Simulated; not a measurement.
**Single-point calculation of CH$_{4}$Si$_{3}$**

System: CH$_{4}$Si$_{3}$.
Method: RKS B3LYP-D4/def2-TZVPP.

The geometry is a minimum found at another level. The geometry comes from this level: PBE0-D4/def2-TZVP.

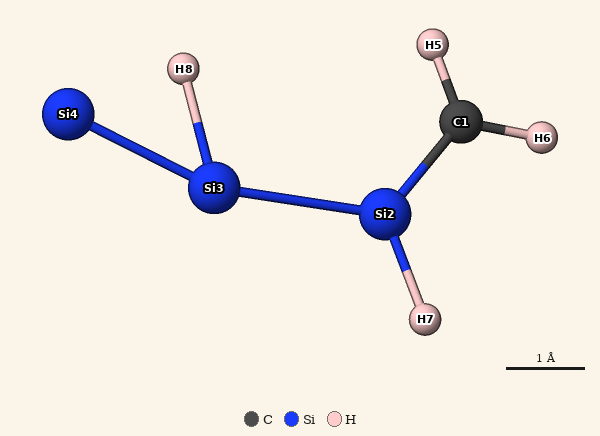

**Figure 1.** The structure as given in the input (ball-and-stick view, seen at a tilt; atoms are numbered from 1 in the order of the input).

Input file:
```yaml
crystal:
  periodic: [false, false, false]
  atoms:
    - {symbol: C, position_ang: [-0.311334, 1.533591, -0.752840]}
    - {symbol: Si, position_ang: [0.879587, 0.471531, -0.147661]}
    - {symbol: Si, position_ang: [0.412016, -1.574650, 0.782035]}
    - {symbol: Si, position_ang: [-0.677868, -3.248520, 1.475122]}
    - {symbol: H, position_ang: [-1.368040, 1.297294, -0.730505]}
    - {symbol: H, position_ang: [-0.045657, 2.493001, -1.183205]}
    - {symbol: H, position_ang: [2.321952, 0.806425, -0.181271]}
    - {symbol: H, position_ang: [-1.210656, -1.778662, 0.738335]}
basis:
  gaussian: {orbitals: def2-TZVPP}
hamiltonian: {xc: {name: B3LYP}, dispersion: d4}
```

Hardware: 2 threads of Intel Xeon @ 2.50GHz, 11 GiB of memory available, shared host.

Run as:
```bash
dft run in.yaml --threads 2 --pin off --events-out ev --progress --plain --max-ram 4352MiB
```

Output:
```
Functional definition: B3LYP
  name "B3LYP"
  cite "Stephens, Devlin, Chabalowski & Frisch, J. Phys. Chem. 98, 11623 (1994) doi:10.1021/j100096a001"
  cite "Becke, Phys. Rev. A 38, 3098 (1988) doi:10.1103/PhysRevA.38.3098"
  cite "Lee, Yang & Parr, Phys. Rev. B 37, 785 (1988) doi:10.1103/PhysRevB.37.785"
  cite "Vosko, Wilk & Nusair, Can. J. Phys. 58, 1200 (1980) doi:10.1139/p80-159"
  parameter a0 = 0.2
  parameter ax = 0.72
  parameter ac = 0.81
  exchange = (1 - a0 - ax)*slater_x + ax*b88_x + a0*exact_x
  correlation = (1 - ac)*vwn_rpa_c + ac*lyp_c
1289 factors; their error is unknown
mean field evaluation 1: about -24722.1697 eV, gradient 6.7e1 eV
mean field evaluation 2: about -24676.4798 eV, gradient 1.2e2 eV
mean field evaluation 4: about -24731.0542 eV, gradient 2.6e1 eV
mean field evaluation 8: about -24733.8712 eV, gradient 2.5e-1 eV
mean field evaluation 16: about -24733.9015 eV, gradient 3.8e-4 eV
mean field -24733.90150017 eV, -908.9541148908 hartree, gradient 3.7e-5 eV, S^2 0.000000; 0 other end points of the search recorded, 0 dependent functions left out
reference -24733.90176817 eV, -908.9541247395 hartree; 26, 26 occupied and 187, 187 virtual orbitals, 1289 factors
Total energy: -24734.29895931 eV, -908.9687212447 hartree
```

Key numbers:

| quantity | value |
| --- | --- |
| outcome | converged |
| total energy | −24734.2990 eV |
| mean-field energy | −24733.9018 eV |
| dispersion energy | −0.3972 eV |
| SCF solution under orbital rotations | stable |
| wall time | 8 s (CPU time 15 s) |
| peak memory | 0.4 GiB |
